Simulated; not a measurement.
## Run report: Cu₈O₇, single-point calculation (part 1 of 3)

- system: Cu₈O₇ (Cm, 15 atoms in the cell)
- method: DFT r2SCAN, scalar-relativistic, plane waves, PAW, spin-polarised

The structure derives from a Materials Project entry. Figures and captions count atoms from 1; the log counts them from 0 in places.

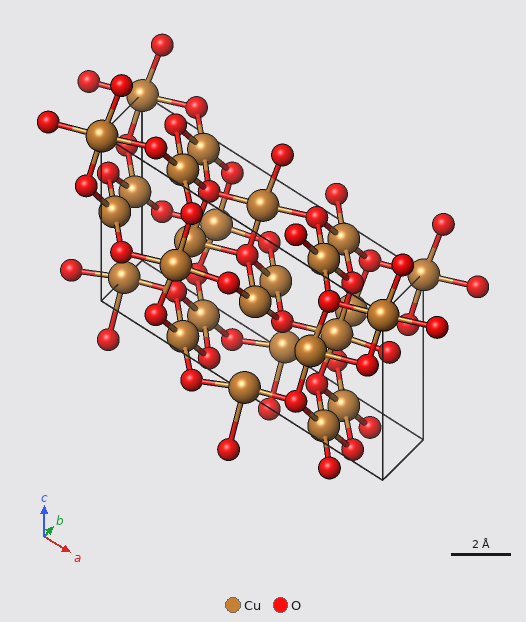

*The structure as given in the input (ball-and-stick view of the cell 2 times as large as that of the calculation, set on its symmetry axes, seen slightly off an axis; bonded neighbours outside the cell are drawn too). An atom can appear more than once, as a periodic image.*

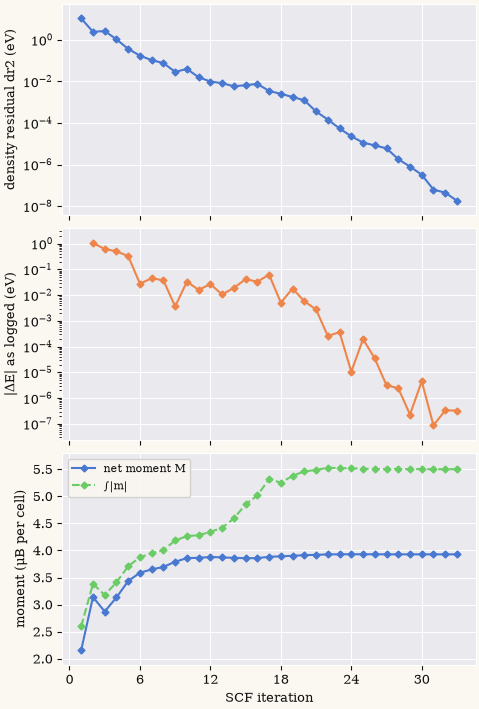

*Convergence of the self-consistent field: density residual dr2, size of the energy change and magnetic moment against the SCF iteration.*

The residual falls almost steadily, with no more than small rises. The net moment goes from 2.2 to 3.9 μB per cell.

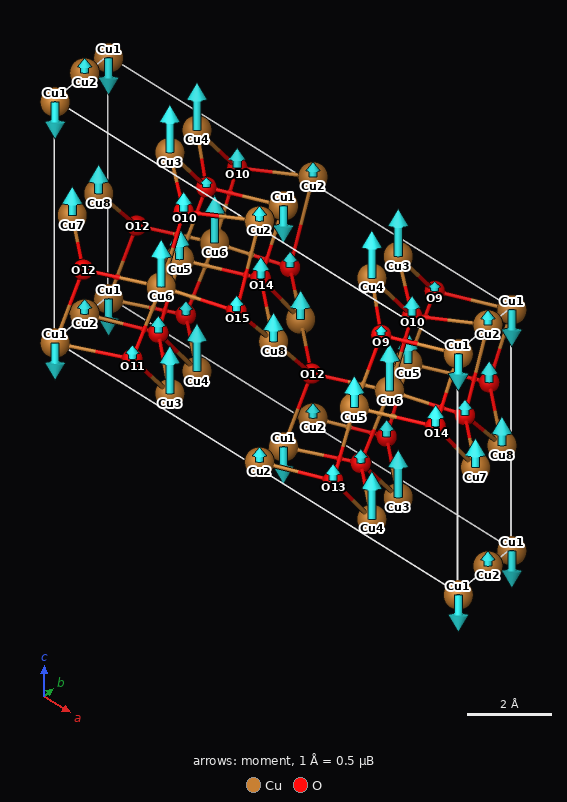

*Magnetic moments of the sites as teal arrows (ball-and-stick view of the cell 2 times as large as that of the calculation, set on its symmetry axes, seen slightly off an axis; atoms are numbered from 1 in the order of the input); small moments hardly show. The run is collinear, so the axis drawn is arbitrary.*

Site moments: Cu3, Cu4 (0.60 μB); Cu6 (0.59 μB); Cu1 (−0.46 μB); Cu5 (0.40 μB); Cu7, Cu8 (0.37 μB); O14 (0.27 μB); O10 (0.25 μB), among others. They are counted near the atoms and needn't add up to the moment of the cell.

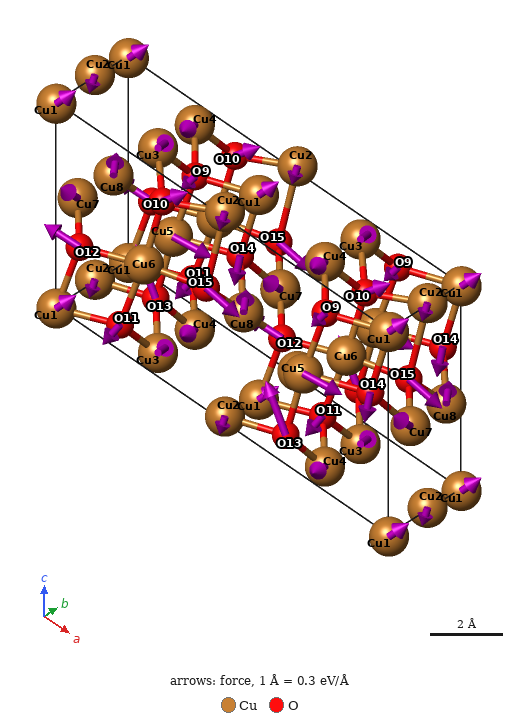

*Forces on the atoms as pink arrows (ball-and-stick view of the cell 2 times as large as that of the calculation, set on its symmetry axes, seen slightly off an axis; atoms are numbered from 1 in the order of the input).*

The largest act on O13 (0.49 eV/Å); Cu5 (0.38 eV/Å); O15 (0.38 eV/Å); O12 (0.36 eV/Å), among others. The geometry is not a stationary point of this energy.

The input that produced these results follows, with the program's output.

**The input**
```yaml
crystal:
  lattice:
    - [5.743594, -2.942024, 0.0]
    - [5.743594, 2.942024, 0.0]
    - [-2.956696, 0.0, 5.105498]
  atoms:
    - { symbol: Cu, position: [0.997764, 0.997764, 0.00794], spin: 1.0 }
    - { symbol: Cu, position: [0.490852, 0.490852, 0.971467], spin: 1.0 }
    - { symbol: Cu, position: [0.499348, 0.99242, 0.999173], spin: 1.0 }
    - { symbol: Cu, position: [0.99242, 0.499348, 0.999173], spin: 1.0 }
    - { symbol: Cu, position: [0.255659, 0.255659, 0.499132], spin: 1.0 }
    - { symbol: Cu, position: [0.734689, 0.734689, 0.499874], spin: 1.0 }
    - { symbol: Cu, position: [0.735833, 0.241668, 0.514852], spin: 1.0 }
    - { symbol: Cu, position: [0.241668, 0.735833, 0.514852], spin: 1.0 }
    - { symbol: O, position: [0.189068, 0.189068, 0.129895] }
    - { symbol: O, position: [0.678769, 0.678769, 0.129907] }
    - { symbol: O, position: [0.80607, 0.80607, 0.87374] }
    - { symbol: O, position: [0.928235, 0.928235, 0.630486] }
    - { symbol: O, position: [0.308209, 0.308209, 0.858096] }
    - { symbol: O, position: [0.053917, 0.053917, 0.367494] }
    - { symbol: O, position: [0.547635, 0.547635, 0.405443] }
basis:
  ecutwfc: 500
kpoints:
  mp_grid: { grid: [4, 4, 4] }
hamiltonian:
  xc: r2scan
scf:
  occupations: { method: gaussian, width: 0.1 }
  lower_state_search: "off"
output:
  forces: true
  stress: true
  eigenvalues: true
  populations: true
magnetization:
  spin_polarized: true
```

Launch command:
```bash
dft run input.yaml --threads 4 --pin off --max-ram 10240MiB --backend cpu --events-out ev --progress --plain --runs-dir out
```

**What the program printed**
```
Engine: dft, x86_64-unknown-linux-gnu
Pseudopotentials: kind: paw
Pseudopotential: Cu, paw, valence charge 19, recommended cutoff 500 eV (meta_gga), Cu.paw
Pseudopotential: O, paw, valence charge 6, recommended cutoff 500 eV (meta_gga), O.paw
Functional definition: r2SCAN
  parameter k0 = 0.174
  parameter k1 = 0.065
  parameter a1 = 4.9479
  exchange = r2scan_x(k0 = k0, k1 = k1, a1 = a1)
  correlation = r2scan_c
Crystal: 15 atoms, lattice volume = 172.543 Å³
Basis set: ecut = 500 eV, 4357 PW (Γ), exchange–correlation on 192×192×180 points (64 copies of the dense FFT grid, shifted against one another)
Bands: 122, of which v1, the nominal top of the filled ones, is band 97 counted from 1 (96 counted from 0)
Symmetry: 2 space group operations
Space group: Cm (ITA 8), of the structure as read, at distance tolerance 5.6e-5 Å
Magnetic group: BNS 8.32 (UNI 39), of the structure as read, at distance tolerance 5.6e-5 Å
k-points: 24 of 64 (time reversal used)
Non-local potential: Cu, projectors of the file, l = 0: 3, l = 1: 2, l = 2: 3, l = 3: 1
Non-local potential: O, projectors of the file, l = 0: 2, l = 1: 2, l = 2: 1
PAW form: soft (Blöchl's): semilocal exchange-correlation on the pseudo side does not see the compensation charge
PAW frozen core: Cu, regenerated for the run's functional (the file was generated under x = pbe(κ = 0.804, μ = 0.2195149727645171), c = pbe(β = 0.06672455060314922))
PAW frozen core: O, regenerated for the run's functional (the file was generated under x = pbe(κ = 0.804, μ = 0.2195149727645171), c = pbe(β = 0.06672455060314922))
PAW one-centre angular grid: Cu, 590 points (default); XC on 160 Gauss nodes
PAW one-centre angular grid: O, 302 points (default); XC on 160 Gauss nodes
Initial density: superposition of atomic densities (chi_scale 0.1, normalization cell, long waves kept (reshape's long-wave potential 0.15 eV rms))
Starting moments: Σ|m| = 8 μB on 8 of 15 sites
Initial wavefunctions: pseudopotential atomic-orbital guess
Functional: x = r2scan, c = r2scan; τ floored in thin density (d = 2e-4 eV/Å³)
```

The r2SCAN single point behind this (15 atoms in its input) took 1.9 min of wall time on 4 threads of virtual AMD Turin (Zen 5), with a peak memory of 1.7 GiB. The host was shared, so the time is rough. The program was a development build.
